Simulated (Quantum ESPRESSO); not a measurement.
**Run report: AlNi3, band-structure run (part 1 of 3)**

The run: band-structure run of AlNi3 (4 atoms in the cell). Method and program: Kohn-Sham DFT of a periodic cell, PBEsol, GBRV 1.5 PBEsol, spin-polarised (Quantum ESPRESSO 7.5).

The structure derives from a Materials Project entry.

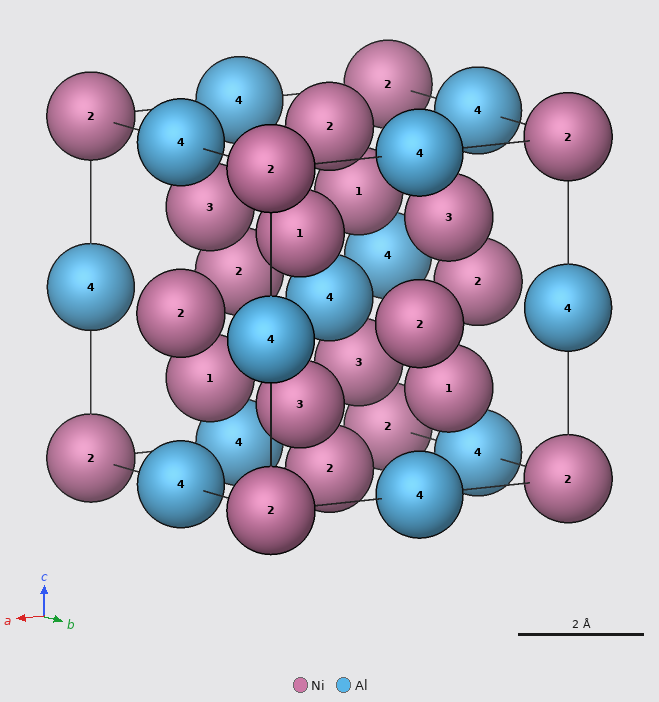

Figure 1. The input geometry (spheres-only view of the cell 4 times as large as that of the calculation, set on its symmetry axes, seen at an oblique angle; atoms are numbered from 1 in the order of the input). An atom can appear more than once, as a periodic image.

Key numbers:

```tsv
quantity	value
outcome	converged
space group (tolerance 0.01 Å)	Fm-3m (225)
electrons treated	57
free energy	−14096.0098 eV
Fermi energy	16.054 eV
gap on the k-point mesh	none (metallic)
net moment of the cell	0.00 μB
integrated absolute moment	0.00 μB
pressure	−0.78 GPa
largest force (length of the vector)	under 0.001 eV/Å
hardware	2 threads of Arm Neoverse V2, 24 GiB of memory available, shared host
wall time	82 s (CPU time 2.7 min)
peak memory	0.32 GiB
```

Input file:
```
&CONTROL
  calculation = 'scf'
  prefix = 'pwscf'
  outdir = './tmp'
  pseudo_dir = './pseudo'
  tprnfor = .true.
  tstress = .true.
  disk_io = 'low'
/
&SYSTEM
  ibrav = 0
  nat = 4
  ntyp = 2
  ecutwfc = 45
  ecutrho = 360
  nbnd = 42
  occupations = 'smearing'
  smearing = 'fd'
  degauss = 0.00367493
  nspin = 2
  starting_magnetization(1) = 0.0556
  starting_magnetization(2) = 0
/
&ELECTRONS
  conv_thr = 8d-10
  electron_maxstep = 120
  mixing_beta = 0.3
/
ATOMIC_SPECIES
Ni    58.6934 ni_pbesol_v1.4.uspp.F.UPF
Al    26.9815 al_pbesol_v1.uspp.F.UPF
CELL_PARAMETERS angstrom
   0.0000000000    2.8018887551    2.8018887551
   2.8018887551    0.0000000000    2.8018887551
   2.8018887551    2.8018887551    0.0000000000
ATOMIC_POSITIONS crystal
Ni     0.7500000000    0.7500000000    0.7500000000
Ni     0.0000000000    0.0000000000    0.0000000000
Ni     0.2500000000    0.2500000000    0.2500000000
Al     0.5000000000    0.5000000000    0.5000000000
K_POINTS automatic
8 8 8 0 0 0
```

File bands.in:
```
&CONTROL
  calculation = 'bands'
  prefix = 'pwscf'
  outdir = './tmp'
  pseudo_dir = './pseudo'
  disk_io = 'low'
  verbosity = 'high'
/
&SYSTEM
  ibrav = 0
  nat = 4
  ntyp = 2
  ecutwfc = 45
  ecutrho = 360
  nbnd = 42
  occupations = 'smearing'
  smearing = 'fd'
  degauss = 0.00367493
  nspin = 2
  starting_magnetization(1) = 0.0556
  starting_magnetization(2) = 0
/
&ELECTRONS
  conv_thr = 1d-08
  electron_maxstep = 120
  mixing_beta = 0.3
  diago_full_acc = .true.
  startingwfc = 'random'
/
ATOMIC_SPECIES
Ni    58.6934 ni_pbesol_v1.4.uspp.F.UPF
Al    26.9815 al_pbesol_v1.uspp.F.UPF
CELL_PARAMETERS angstrom
   0.0000000000    2.8018887551    2.8018887551
   2.8018887551    0.0000000000    2.8018887551
   2.8018887551    2.8018887551    0.0000000000
ATOMIC_POSITIONS crystal
Ni     0.7500000000    0.7500000000    0.7500000000
Ni     0.0000000000    0.0000000000    0.0000000000
Ni     0.2500000000    0.2500000000    0.2500000000
Al     0.5000000000    0.5000000000    0.5000000000
K_POINTS crystal
60
 0.0000000000  0.0000000000  0.0000000000 1
 0.0625000000  0.0000000000  0.0625000000 1
 0.1250000000  0.0000000000  0.1250000000 1
 0.1875000000  0.0000000000  0.1875000000 1
 0.2500000000  0.0000000000  0.2500000000 1
 0.3125000000  0.0000000000  0.3125000000 1
 0.3750000000  0.0000000000  0.3750000000 1
 0.4375000000  0.0000000000  0.4375000000 1
 0.5000000000  0.0000000000  0.5000000000 1
 0.5000000000  0.0625000000  0.5625000000 1
 0.5000000000  0.1250000000  0.6250000000 1
 0.5000000000  0.1875000000  0.6875000000 1
 0.5000000000  0.2500000000  0.7500000000 1
 0.4375000000  0.3125000000  0.7500000000 1
 0.3750000000  0.3750000000  0.7500000000 1
 0.3375000000  0.3375000000  0.6750000000 1
 0.3000000000  0.3000000000  0.6000000000 1
 0.2625000000  0.2625000000  0.5250000000 1
 0.2250000000  0.2250000000  0.4500000000 1
 0.1875000000  0.1875000000  0.3750000000 1
 0.1500000000  0.1500000000  0.3000000000 1
 0.1125000000  0.1125000000  0.2250000000 1
 0.0750000000  0.0750000000  0.1500000000 1
 0.0375000000  0.0375000000  0.0750000000 1
 0.0000000000  0.0000000000  0.0000000000 1
 0.0625000000  0.0625000000  0.0625000000 1
 0.1250000000  0.1250000000  0.1250000000 1
 0.1875000000  0.1875000000  0.1875000000 1
 0.2500000000  0.2500000000  0.2500000000 1
 0.3125000000  0.3125000000  0.3125000000 1
 0.3750000000  0.3750000000  0.3750000000 1
 0.4375000000  0.4375000000  0.4375000000 1
 0.5000000000  0.5000000000  0.5000000000 1
 0.5250000000  0.4500000000  0.5250000000 1
 0.5500000000  0.4000000000  0.5500000000 1
 0.5750000000  0.3500000000  0.5750000000 1
 0.6000000000  0.3000000000  0.6000000000 1
 0.6250000000  0.2500000000  0.6250000000 1
 0.5833333333  0.2500000000  0.6666666667 1
 0.5416666667  0.2500000000  0.7083333333 1
 0.5000000000  0.2500000000  0.7500000000 1
 0.5000000000  0.2857142857  0.7142857143 1
 0.5000000000  0.3214285714  0.6785714286 1
 0.5000000000  0.3571428571  0.6428571429 1
 0.5000000000  0.3928571429  0.6071428571 1
 0.5000000000  0.4285714286  0.5714285714 1
 0.5000000000  0.4642857143  0.5357142857 1
 0.5000000000  0.5000000000  0.5000000000 1
 0.4821428571  0.4821428571  0.5357142857 1
 0.4642857143  0.4642857143  0.5714285714 1
 0.4464285714  0.4464285714  0.6071428571 1
 0.4285714286  0.4285714286  0.6428571429 1
 0.4107142857  0.4107142857  0.6785714286 1
 0.3928571429  0.3928571429  0.7142857143 1
 0.3750000000  0.3750000000  0.7500000000 1
 0.6250000000  0.2500000000  0.6250000000 1
 0.5937500000  0.1875000000  0.5937500000 1
 0.5625000000  0.1250000000  0.5625000000 1
 0.5312500000  0.0625000000  0.5312500000 1
 0.5000000000  0.0000000000  0.5000000000 1
```

Run as:
```bash
OMP_NUM_THREADS=1 mpirun -n 2 pw.x -nk 2 -in pw.in > pw.out
OMP_NUM_THREADS=1 mpirun -n 2 pw.x -nk 2 -in bands.in > bands.out
```

What the program printed:
```
This program is part of the open-source Quantum ESPRESSO suite
     for quantum simulation of materials; please cite
         "P. Giannozzi et al., J. Phys.:Condens. Matter 21 395502 (2009);
         "P. Giannozzi et al., J. Phys.:Condens. Matter 29 465901 (2017);
         "P. Giannozzi et al., J. Chem. Phys. 152 154105 (2020);
          URL
     in publications or presentations arising from this work. More details at

     Message from routine setup:
     using ibrav=0 with symmetry is DISCOURAGED, use correct ibrav instead

     K-points division:     npool     =       2
     Subspace diagonalization in iterative solution of the eigenvalue problem:
     a serial algorithm will be used

     G-vector sticks info
     --------------------
     sticks:   dense  smooth     PW     G-vecs:    dense   smooth      PW
     Sum        1393     685    211                34327    12039    2085

     Using Slab Decomposition

     bravais-lattice index     =            0
     lattice parameter (alat)  =       7.4880  a.u.
     unit-cell volume          =     296.8789 (a.u.)^3
     number of atoms/cell      =            4
     number of atomic types    =            2
     number of electrons       =        57.00
     number of Kohn-Sham states=           42
     kinetic-energy cutoff     =      45.0000  Ry
     charge density cutoff     =     360.0000  Ry
     scf convergence threshold =      8.0E-10
     mixing beta               =       0.3000
     number of iterations used =            8  plain     mixing
     Exchange-correlation= SLA  PW   PSX  PSC
                           (   1   4  10   8   0   0   0)

     celldm(1)=   7.487981  celldm(2)=   0.000000  celldm(3)=   0.000000
     celldm(4)=   0.000000  celldm(5)=   0.000000  celldm(6)=   0.000000

     crystal axes: (cart. coord. in units of alat)
               a(1) = (   0.000000   0.707107   0.707107 )
               a(2) = (   0.707107   0.000000   0.707107 )
               a(3) = (   0.707107   0.707107   0.000000 )

     reciprocal axes: (cart. coord. in units 2 pi/alat)
               b(1) = ( -0.707107  0.707107  0.707107 )
               b(2) = (  0.707107 -0.707107  0.707107 )
               b(3) = (  0.707107  0.707107 -0.707107 )

     PseudoPot. # 1 for Ni read from file:
     ni_pbesol_v1.4.uspp.F.UPF
     Pseudo is Ultrasoft + core correction, Zval = 18.0
     Generated by new atomic code, or converted to UPF format
     Using radial grid of  865 points,  6 beta functions with:
                l(1) =   0
                l(2) =   0
                l(3) =   1
                l(4) =   1
                l(5) =   2
                l(6) =   2
     Q(r) pseudized with 10 coefficients,  rinner =    0.980   0.980   0.980
                                                       0.980   0.980

     PseudoPot. # 2 for Al read from file:
     al_pbesol_v1.uspp.F.UPF
     Pseudo is Ultrasoft + core correction, Zval =  3.0
     Generated by new atomic code, or converted to UPF format
     Using radial grid of  893 points,  3 beta functions with:
                l(1) =   0
                l(2) =   1
                l(3) =   2
     Q(r) pseudized with  8 coefficients,  rinner =    0.900   0.900   0.900
                                                       0.900   0.900

     atomic species   valence    mass     pseudopotential
     Ni               18.00    58.69340     Ni( 1.00)
     Al                3.00    26.98150     Al( 1.00)

     Starting magnetic structure
     atomic species   magnetization
     Ni              0.056
     Al              0.000

     48 Sym. Ops., with inversion, found

   Cartesian axes

     site n.     atom                  positions (alat units)
         1        Ni     tau(   1) = (   1.0606602   1.0606602   1.0606602  )
         2        Ni     tau(   2) = (   0.0000000   0.0000000   0.0000000  )
         3        Ni     tau(   3) = (   0.3535534   0.3535534   0.3535534  )
         4        Al     tau(   4) = (   0.7071068   0.7071068   0.7071068  )

     number of k points=    29  Fermi-Dirac smearing, width (Ry)=  0.0037
                       cart. coord. in units 2pi/alat
        k(    1) = (   0.0000000   0.0000000   0.0000000), wk =   0.0019531
        k(    2) = (   0.0883883   0.0883883  -0.0883883), wk =   0.0156250
        k(    3) = (   0.1767767   0.1767767  -0.1767767), wk =   0.0156250
        k(    4) = (   0.2651650   0.2651650  -0.2651650), wk =   0.0156250
        k(    5) = (  -0.3535534  -0.3535534   0.3535534), wk =   0.0078125
        k(    6) = (   0.1767767   0.0000000   0.0000000), wk =   0.0117188
        k(    7) = (   0.2651650   0.0883883  -0.0883883), wk =   0.0468750
        k(    8) = (   0.3535534   0.1767767  -0.1767767), wk =   0.0468750
        k(    9) = (  -0.2651650  -0.4419417   0.4419417), wk =   0.0468750
        k(   10) = (  -0.1767767  -0.3535534   0.3535534), wk =   0.0468750
        k(   11) = (  -0.0883883  -0.2651650   0.2651650), wk =   0.0468750
        k(   12) = (   0.0000000  -0.1767767   0.1767767), wk =   0.0234375
        k(   13) = (   0.3535534   0.0000000   0.0000000), wk =   0.0117188
        k(   14) = (   0.4419417   0.0883883  -0.0883883), wk =   0.0468750
        k(   15) = (  -0.1767767  -0.5303301   0.5303301), wk =   0.0468750
        k(   16) = (  -0.0883883  -0.4419417   0.4419417), wk =   0.0468750
        k(   17) = (   0.0000000  -0.3535534   0.3535534), wk =   0.0234375
        k(   18) = (   0.5303301  -0.0000000   0.0000000), wk =   0.0117188
        k(   19) = (  -0.0883883  -0.6187184   0.6187184), wk =   0.0468750
        k(   20) = (   0.0000000  -0.5303301   0.5303301), wk =   0.0234375
        k(   21) = (  -0.7071068   0.0000000   0.0000000), wk =   0.0058594
        k(   22) = (   0.3535534   0.1767767   0.0000000), wk =   0.0468750
        k(   23) = (  -0.2651650  -0.4419417   0.6187184), wk =   0.0937500
        k(   24) = (  -0.1767767  -0.3535534   0.5303301), wk =   0.0468750
        k(   25) = (  -0.1767767  -0.5303301   0.7071068), wk =   0.0468750
        k(   26) = (  -0.0883883  -0.4419417   0.6187184), wk =   0.0937500
        k(   27) = (   0.0000000  -0.3535534   0.5303301), wk =   0.0468750
        k(   28) = (  -0.7071068   0.1767767  -0.0000000), wk =   0.0234375
        k(   29) = (  -0.7071068   0.3535534   0.0000000), wk =   0.0117188

     Dense  grid:    34327 G-vectors     FFT dimensions: (  45,  45,  45)

     Smooth grid:    12039 G-vectors     FFT dimensions: (  32,  32,  32)

     Check: negative core charge=   -0.000005
     Generating pointlists ...
     new r_m :   0.2526 (alat units)  1.8915 (a.u.) for type    1
     new r_m :   0.2526 (alat units)  1.8915 (a.u.) for type    2

     Initial potential from superposition of free atoms

     starting charge      50.9976, renormalised to      57.0000
     Starting wfcs are   43 randomized atomic wfcs

     Self-consistent Calculation

     iteration #  1     ecut=    45.00 Ry     beta= 0.30
     Davidson diagonalization with overlap
     ethr =  1.00E-02,  avg # of iterations =  5.5

     total energy              =    -999.32520170 Ry
     estimated scf accuracy    <     140.34356951 Ry

     total magnetization       =     0.53 Bohr mag/cell
     absolute magnetization    =     0.55 Bohr mag/cell

     iteration #  2     ecut=    45.00 Ry     beta= 0.30
     Davidson diagonalization with overlap
     ethr =  1.00E-02,  avg # of iterations =  3.0

     total energy              =   -1034.10889398 Ry
     estimated scf accuracy    <      22.83863088 Ry

     total magnetization       =     0.10 Bohr mag/cell
     absolute magnetization    =     0.16 Bohr mag/cell

     iteration #  3     ecut=    45.00 Ry     beta= 0.30
     Davidson diagonalization with overlap
     ethr =  1.00E-02,  avg # of iterations =  2.0

     total energy              =   -1036.33148483 Ry
     estimated scf accuracy    <       1.13826234 Ry

     total magnetization       =     0.41 Bohr mag/cell
     absolute magnetization    =     0.64 Bohr mag/cell

     iteration #  4     ecut=    45.00 Ry     beta= 0.30
     Davidson diagonalization with overlap
     ethr =  2.00E-03,  avg # of iterations =  1.1

     total energy              =   -1036.04487018 Ry
     estimated scf accuracy    <       0.79882241 Ry

     total magnetization       =     0.44 Bohr mag/cell
     absolute magnetization    =     0.67 Bohr mag/cell

     iteration #  5     ecut=    45.00 Ry     beta= 0.30
     Davidson diagonalization with overlap
     ethr =  1.40E-03,  avg # of iterations =  2.3

     total energy              =   -1035.99785439 Ry
     estimated scf accuracy    <       1.15830569 Ry

     total magnetization       =     0.17 Bohr mag/cell
     absolute magnetization    =     0.37 Bohr mag/cell

     iteration #  6     ecut=    45.00 Ry     beta= 0.30
     Davidson diagonalization with overlap
     ethr =  1.40E-03,  avg # of iterations =  1.0

     total energy              =   -1035.99685754 Ry
     estimated scf accuracy    <       0.17523134 Ry

     total magnetization       =     0.27 Bohr mag/cell
     absolute magnetization    =     0.46 Bohr mag/cell

     iteration #  7     ecut=    45.00 Ry     beta= 0.30
     Davidson diagonalization with overlap
     ethr =  3.07E-04,  avg # of iterations =  2.3

     total energy              =   -1036.04102165 Ry
     estimated scf accuracy    <       0.12041825 Ry

     total magnetization       =     0.38 Bohr mag/cell
     absolute magnetization    =     0.52 Bohr mag/cell

     iteration #  8     ecut=    45.00 Ry     beta= 0.30
     Davidson diagonalization with overlap
     ethr =  2.11E-04,  avg # of iterations =  1.0

     total energy              =   -1036.00937540 Ry
     estimated scf accuracy    <       0.05295447 Ry

     total magnetization       =     0.19 Bohr mag/cell
     absolute magnetization    =     0.30 Bohr mag/cell

     iteration #  9     ecut=    45.00 Ry     beta= 0.30
     Davidson diagonalization with overlap
     ethr =  9.29E-05,  avg # of iterations =  2.2

     total energy              =   -1036.01133903 Ry
     estimated scf accuracy    <       0.22623284 Ry

     total magnetization       =     0.07 Bohr mag/cell
     absolute magnetization    =     0.15 Bohr mag/cell

     iteration # 10     ecut=    45.00 Ry     beta= 0.30
     Davidson diagonalization with overlap
     ethr =  9.29E-05,  avg # of iterations =  2.0

     total energy              =   -1036.03722375 Ry
     estimated scf accuracy    <       0.00099372 Ry

     total magnetization       =     0.11 Bohr mag/cell
     absolute magnetization    =     0.19 Bohr mag/cell

     iteration # 11     ecut=    45.00 Ry     beta= 0.30
     Davidson diagonalization with overlap
     ethr =  1.74E-06,  avg # of iterations =  3.4

     total energy              =   -1036.03738980 Ry
     estimated scf accuracy    <       0.00052250 Ry

     total magnetization       =     0.10 Bohr mag/cell
     absolute magnetization    =     0.16 Bohr mag/cell

     iteration # 12     ecut=    45.00 Ry     beta= 0.30
     Davidson diagonalization with overlap
     ethr =  9.17E-07,  avg # of iterations =  1.1

     total energy              =   -1036.03751831 Ry
     estimated scf accuracy    <       0.00036795 Ry

     total magnetization       =     0.08 Bohr mag/cell
     absolute magnetization    =     0.14 Bohr mag/cell

     iteration # 13     ecut=    45.00 Ry     beta= 0.30
     Davidson diagonalization with overlap
     ethr =  6.46E-07,  avg # of iterations =  1.7
```
